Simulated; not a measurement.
# Atoms in TiAl₂O₅

TiAl₂O₅ (space group Cmcm, No. 63), a = 3.574 Å, b = 9.270 Å and c = 9.542 Å. Cell and atoms were relaxed with LDA.

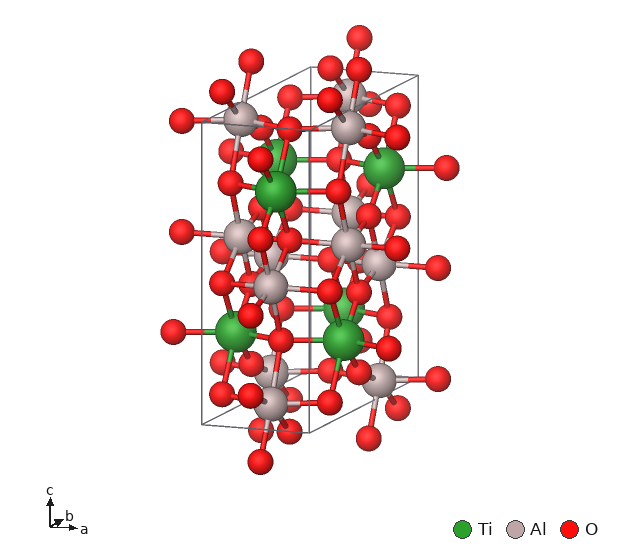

The frame is the conventional cell. Atoms beyond the cell are drawn where they complete the neighbours of those inside.

## Read from the plot

1. How many O atoms surround each Ti, and how far away?
2. How many O atoms surround each Al, and how far away?

## Answers

1. Six O, four at 1.82–1.93 Å and two at 2.11 Å.
2. Six O, 1.82–2.04 Å away.

Measured cost: 52 s on 4 threads of Arm Neoverse V1, shared host (cell relaxation, LDA, TiAl2O5, 16 atoms, k-mesh 8×8×3, cutoff 420 eV).
